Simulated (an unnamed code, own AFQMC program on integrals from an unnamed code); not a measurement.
# AlGeH (triplet): AFQMC on the coupled-cluster ladder at angle Al2–Ge1–H3 = 125.3°, cc-pVDZ

Aim: compute AlGeH (triplet) with auxiliary-field quantum Monte Carlo on the same integrals as coupled cluster, and set the energies side by side.

The runs use the unnamed code, Gaussian basis, and an in-house AFQMC program on its integrals; all values are calculated; cc-pVDZ, frozen cores.

Plan: PBE (unrestricted); r2SCAN (unrestricted); PBE0 (unrestricted); B3LYP (unrestricted); wB97M-V (unrestricted); B2PLYP (unrestricted); CCSD(T) on UHF; CCSDT(Q) on UHF; Phaseless AFQMC, CISD trial on UHF; Phaseless AFQMC, single-determinant trial on UHF; Free-projection AFQMC, CISD trial on UHF.

4 further runs of the same task are left out: 4 that didn't finish.

**1. The system**

The geometry derives from a PBE0/def2-TZVP stationary point (not a proven minimum). One angle is set to the value named; bond lengths are kept. No spin-orbit coupling is included. The filled d shell of Ge may be among the frozen orbitals whatever the setting's name suggests; the logs give the count.

3 atoms, charge 0, spin multiplicity 3.

Atoms are counted from 1 here; the program's logs count them from 0.

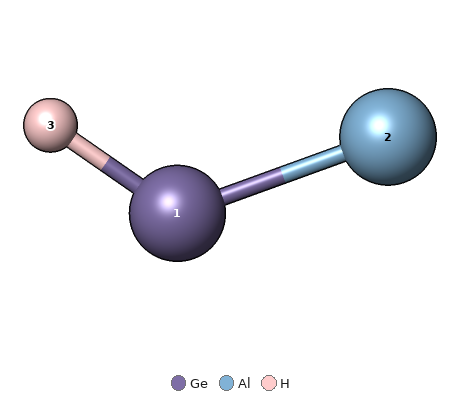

The structure; germanium purple, aluminium light blue, hydrogen pink; atoms are numbered from 1 in the order of the file.

**2. PBE (unrestricted)**

Input file in.yaml:

```yaml
crystal:
  periodic: [false, false, false]
  atoms:
    - {symbol: Ge, position_ang: [0.000000, 0.370556, 0.530297]}
    - {symbol: Al, position_ang: [0.000000, -1.074566, -1.446524]}
    - {symbol: H, position_ang: [0.000000, 2.059871, 0.504701]}
basis:
  gaussian: {orbitals: cc-pVDZ}
magnetization: {spin_polarized: true, initial_magnetization: 2}
hamiltonian: {xc: {name: PBE}}
output: {orbitals: {seedname: orbitals}}
```

On the command line:

```
> dft run in.yaml --threads 1 --pin off --events-out ev --progress --plain --max-ram 1382MiB
```

The program printed:

```text
Functional definition: PBE
  name "PBE"
  cite "Perdew, Burke & Ernzerhof, Phys. Rev. Lett. 77, 3865 (1996) doi:10.1103/PhysRevLett.77.3865"
  parent pbe
  parameter kappa = 0.804
  parameter beta = 0.06672455060314922
  exchange = pbe_x(kappa = kappa, mu = beta*pi^2/3)
  correlation = pbe_c(beta = beta)
555 factors; integrals over basis functions are off by at most 9.9e-4 eV
mean field evaluation 1: about -63115.2270 eV, gradient 9.0e0 eV
mean field evaluation 2: about -63106.8269 eV, gradient 2.6e1 eV
mean field evaluation 4: about -63116.2717 eV, gradient 1.5e0 eV
mean field evaluation 8: about -63116.2963 eV, gradient 1.3e-1 eV
mean field evaluation 16: about -63116.2967 eV, gradient 6.7e-5 eV
mean field evaluation 32: about -63115.8959 eV, gradient 5.0e0 eV
mean field -63116.29669461 eV, -2319.4811217643 hartree, gradient 5.3e-6 eV, S^2 2.012876; 1 other end points of the search recorded, 0 dependent functions left out
reference -63116.29672696 eV, -2319.4811229532 hartree; 24, 22 occupied and 26, 28 virtual orbitals, 555 factors
Total energy: -63116.29672696 eV, -2319.4811229532 hartree
```

Run time: 1.7 s. Hardware: 1 thread of Intel Xeon Platinum 8488C (Sapphire Rapids), shared host.

From the report: ⟨S²⟩ of the determinant 2.013 (pure triplet: 2.00).

**3. r2SCAN (unrestricted)**

Changes to in.yaml since step 2:

```diff
@@ -9,3 +9,2 @@
 magnetization: {spin_polarized: true, initial_magnetization: 2}
-hamiltonian: {xc: {name: PBE}}
-output: {orbitals: {seedname: orbitals}}
+hamiltonian: {xc: {name: r2SCAN}}
```

Same command.

The program printed:

```text
Functional definition: r2SCAN
  name "r2SCAN"
  cite "Furness, Kaplan, Ning, Perdew & Sun, J. Phys. Chem. Lett. 11, 8208 (2020) doi:10.1021/acs.jpclett.0c02405"
  cite "Furness, Kaplan, Ning, Perdew & Sun, J. Phys. Chem. Lett. 11, 9248 (2020) doi:10.1021/acs.jpclett.0c03077"
  parent r2scan
  parameter k0 = 0.174
  parameter k1 = 0.065
  parameter a1 = 4.9479
  exchange = r2scan_x(k0 = k0, k1 = k1, a1 = a1)
  correlation = r2scan_c
555 factors; integrals over basis functions are off by at most 9.9e-4 eV
mean field evaluation 1: about -63126.3518 eV, gradient 8.5e0 eV
mean field evaluation 2: about -63119.9925 eV, gradient 2.3e1 eV
mean field evaluation 4: about -63127.3737 eV, gradient 1.0e0 eV
mean field evaluation 8: about -63127.3908 eV, gradient 8.0e-2 eV
mean field evaluation 16: about -63127.3912 eV, gradient 3.2e-4 eV
mean field -63127.39123992 eV, -2319.8888387845 hartree, gradient 9.0e-5 eV, S^2 2.044317; 0 other end points of the search recorded, 0 dependent functions left out
reference -63127.39125180 eV, -2319.8888392210 hartree; 24, 22 occupied and 26, 28 virtual orbitals, 555 factors
Total energy: -63127.39125180 eV, -2319.8888392210 hartree
```

Run time: 2.5 s. Hardware: 1 thread of Intel Xeon Platinum 8488C (Sapphire Rapids), shared host.

From the report: ⟨S²⟩ of the determinant 2.044 (pure triplet: 2.00).

**4. PBE0 (unrestricted)**

Changes to in.yaml since step 3:

```diff
@@ -9,2 +9,3 @@
 magnetization: {spin_polarized: true, initial_magnetization: 2}
-hamiltonian: {xc: {name: r2SCAN}}
+hamiltonian: {xc: {name: PBE0}}
+output: {orbitals: {seedname: orbitals}}
```

The command is unchanged.

The program printed:

```text
Functional definition: PBE0
  name "PBE0"
  cite "Adamo & Barone, J. Chem. Phys. 110, 6158 (1999) doi:10.1063/1.478522"
  cite "Perdew, Burke & Ernzerhof, Phys. Rev. Lett. 77, 3865 (1996) doi:10.1103/PhysRevLett.77.3865"
  parent pbe
  parameter a = 0.25
  parameter kappa = 0.804
  parameter beta = 0.06672455060314922
  exchange = (1 - a)*pbe_x(kappa = kappa, mu = beta*pi^2/3) + a*exact_x
  correlation = pbe_c(beta = beta)
555 factors; integrals over basis functions are off by at most 9.9e-4 eV
mean field evaluation 1: about -63117.5414 eV, gradient 7.1e0 eV
mean field evaluation 2: about -63116.6125 eV, gradient 1.2e1 eV
mean field evaluation 4: about -63118.2735 eV, gradient 4.6e-1 eV
mean field evaluation 8: about -63118.2920 eV, gradient 9.7e-2 eV
mean field evaluation 16: about -63118.2926 eV, gradient 7.3e-4 eV
mean field -63118.29263950 eV, -2319.5544713864 hartree, gradient 7.7e-5 eV, S^2 2.028337; 0 other end points of the search recorded, 0 dependent functions left out
reference -63118.29266365 eV, -2319.5544722738 hartree; 24, 22 occupied and 26, 28 virtual orbitals, 555 factors
Total energy: -63118.29266365 eV, -2319.5544722738 hartree
```

Wall time 1.7 s (1 thread of Intel Xeon Platinum 8488C (Sapphire Rapids), shared host).

From the report: ⟨S²⟩ of the determinant 2.028 (pure triplet: 2.00).

**5. B3LYP (unrestricted)**

Changes to in.yaml since step 4:

```diff
@@ -9,3 +9,2 @@
 magnetization: {spin_polarized: true, initial_magnetization: 2}
-hamiltonian: {xc: {name: PBE0}}
-output: {orbitals: {seedname: orbitals}}
+hamiltonian: {xc: {name: B3LYP}}
```

Same command.

The program printed (excerpt; [...] marks lines left out):

```text
Functional definition: B3LYP
  name "B3LYP"
  cite "Stephens, Devlin, Chabalowski & Frisch, J. Phys. Chem. 98, 11623 (1994) doi:10.1021/j100096a001"
  cite "Becke, Phys. Rev. A 38, 3098 (1988) doi:10.1103/PhysRevA.38.3098"
  cite "Lee, Yang & Parr, Phys. Rev. B 37, 785 (1988) doi:10.1103/PhysRevB.37.785"
  cite "Vosko, Wilk & Nusair, Can. J. Phys. 58, 1200 (1980) doi:10.1139/p80-159"
[...]
555 factors; integrals over basis functions are off by at most 9.9e-4 eV
[...]
mean field -63130.37872204 eV, -2319.9986267275 hartree, gradient 4.0e-5 eV, S^2 2.014193; 0 other end points of the search recorded, 0 dependent functions left out
reference -63130.37892327 eV, -2319.9986341225 hartree; 24, 22 occupied and 26, 28 virtual orbitals, 555 factors
Total energy: -63130.37892327 eV, -2319.9986341225 hartree
```

Wall time 1.6 s (1 thread of Intel Xeon Platinum 8488C (Sapphire Rapids), shared host).

From the report: ⟨S²⟩ of the determinant 2.014 (pure triplet: 2.00).

**6. wB97M-V (unrestricted)**

Changes to in.yaml since step 5:

```diff
@@ -9,2 +9,3 @@
 magnetization: {spin_polarized: true, initial_magnetization: 2}
-hamiltonian: {xc: {name: B3LYP}}
+hamiltonian: {xc: {name: wB97M-V}}
+output: {orbitals: {seedname: orbitals}}
```

Launched as before.

The program printed (excerpt; [...] marks lines left out):

```text
Functional definition: wB97M-V
  name "wB97M-V"
  cite "Mardirossian & Head-Gordon, J. Chem. Phys. 144, 214110 (2016) doi:10.1063/1.4952647"
  cite "Becke, J. Chem. Phys. 107, 8554 (1997) doi:10.1063/1.475007"
  cite "Vydrov & Van Voorhis, J. Chem. Phys. 133, 244103 (2010) doi:10.1063/1.3521275"
  # Of w^i u^j: cxij and so on, Table III.
[...]
  gx(w, u) = 1 - cx + cx01*u + cx10*w
  gss(w, u) = css00 + css04*u^4 + css10*w + css20*w^2 + css43*w^4*u^3
  gos(w, u) = cos00 + cos10*w + (cos20 + cos21*u)*w^2 + (cos60 + cos61*u)*w^6
[...]
      + integral(e_c_pw_mod_opposite_spin*gos(b97_w_opposite, b97_u_opposite)) + vv10(b, c)
555 factors; integrals over basis functions are off by at most 9.9e-4 eV
166 factors; integrals over basis functions are off by at most 1.0e-5 eV
[...]
mean field -63124.86157713 eV, -2319.7958753917 hartree, gradient 5.1e-5 eV, S^2 2.013245; 0 other end points of the search recorded, 0 dependent functions left out
reference -63124.86160987 eV, -2319.7958765947 hartree; 24, 22 occupied and 26, 28 virtual orbitals, 555 factors
Total energy: -63124.86160987 eV, -2319.7958765947 hartree
```

Run time: 6.5 s. Hardware: 1 thread of Intel Xeon Platinum 8488C (Sapphire Rapids), shared host.

From the report: ⟨S²⟩ of the determinant 2.013 (pure triplet: 2.00).

**7. B2PLYP (unrestricted)**

Changes to in.yaml since step 6:

```diff
@@ -9,3 +9,3 @@
 magnetization: {spin_polarized: true, initial_magnetization: 2}
-hamiltonian: {xc: {name: wB97M-V}}
-output: {orbitals: {seedname: orbitals}}
+hamiltonian: {xc: {name: B2PLYP}}
+correlation: {electrons: outside_noble_gas}
```

The command is unchanged.

The program printed (excerpt; [...] marks lines left out):

```text
Functional definition: B2PLYP
  name "B2PLYP"
  cite "Grimme, J. Chem. Phys. 124, 034108 (2006) doi:10.1063/1.2148954"
  cite "Becke, Phys. Rev. A 38, 3098 (1988) doi:10.1103/PhysRevA.38.3098"
  cite "Lee, Yang & Parr, Phys. Rev. B 37, 785 (1988) doi:10.1103/PhysRevB.37.785"
[...]
555 factors; integrals over basis functions are off by at most 9.9e-4 eV
[...]
mean field -63112.73814316 eV, -2319.3503474108 hartree, gradient 7.5e-6 eV, S^2 2.045524; 0 other end points of the search recorded, 0 dependent functions left out
19 core orbitals not correlated: weight in the atoms' cores, before any rotation towards them, 0.999 or more for the frozen orbitals, at most 0.000 for the correlated occupied ones
reference -63112.73827012 eV, -2319.3503520764 hartree; 5, 3 occupied and 26, 28 virtual orbitals, 555 factors
second order -3.93644725 eV of doubles, -0.00000000 eV of singles
Total energy: -63113.80111088 eV, -2319.3894107538 hartree
```

Wall time 1.6 s (1 thread of Intel Xeon Platinum 8488C (Sapphire Rapids), shared host).

From the report: ⟨S²⟩ of the determinant 2.046 (pure triplet: 2.00).

**8. CCSD(T) on UHF**

Changes to in.yaml since step 7:

```diff
@@ -9,3 +9,2 @@
 magnetization: {spin_polarized: true, initial_magnetization: 2}
-hamiltonian: {xc: {name: B2PLYP}}
-correlation: {electrons: outside_noble_gas}
+correlation: {method: ccsd_t, electrons: outside_noble_gas, hamiltonian_folder: ham}
```

Launched as before.

The program printed (excerpt; [...] marks lines left out):

```text
Functional definition: HF
  name "HF"
  cite "Fock, Z. Phys. 61, 126 (1930) doi:10.1007/BF01340294"
  parent pbe
[...]
555 factors; integrals over basis functions are off by at most 9.9e-4 eV
[...]
mean field -63070.14838549 eV, -2317.7852026848 hartree, gradient 4.2e-6 eV, S^2 2.222467; 10 other end points of the search recorded, 0 dependent functions left out
determinant -63070.14838549 eV, -2317.7852026848 hartree, with singles and doubles -63073.94141474 eV, -2317.9245939387 hartree
determinant -63068.27021819 eV, -2317.7161813096 hartree, with singles and doubles -63071.89862386 eV, -2317.8495227584 hartree
determinant -63068.11576050 eV, -2317.7105050941 hartree, with singles and doubles -63071.91588385 eV, -2317.8501570513 hartree
determinant -63068.08774076 eV, -2317.7094753877 hartree, with singles and doubles -63071.68179434 eV, -2317.8415544207 hartree
determinant -63068.08605696 eV, -2317.7094135093 hartree, with singles and doubles -63071.84987024 eV, -2317.8477310960 hartree
determinant -63067.90146236 eV, -2317.7026297826 hartree, with singles and doubles -63071.11565863 eV, -2317.8207493171 hartree
determinant -63067.74301312 eV, -2317.6968068804 hartree, with singles and doubles -63071.48871603 eV, -2317.8344589236 hartree
19 core orbitals not correlated: weight in the atoms' cores, before any rotation towards them, 1.000 or more for the frozen orbitals, at most 0.000 for the correlated occupied ones
reference -63070.14838549 eV, -2317.7852026848 hartree; 5, 3 occupied and 26, 28 virtual orbitals, 555 factors
second order -2.78465667 eV of doubles, -0.00000000 eV of singles
cycle   1  -3.79335243 eV  change   -3.2e-4 eV  update   3.0e-3
[...]
cycle  10  -3.79621010 eV  change   -4.3e-6 eV  update   7.1e-6
perturbative correction -0.14742106 eV, -0.0054176239 hartree
Total energy: -63074.09201665 eV, -2317.9301284568 hartree
```

Run time: 3.5 s. Hardware: 1 thread of Intel Xeon Platinum 8488C (Sapphire Rapids), shared host.

From the report: ⟨S²⟩ of the determinant 2.222 (pure triplet: 2.00); correlation -3.9436 eV; T1 0.059; largest double amplitude 0.09.

This run also writes the integrals to the folder ham.

(Part 1 of 2 ends here.)
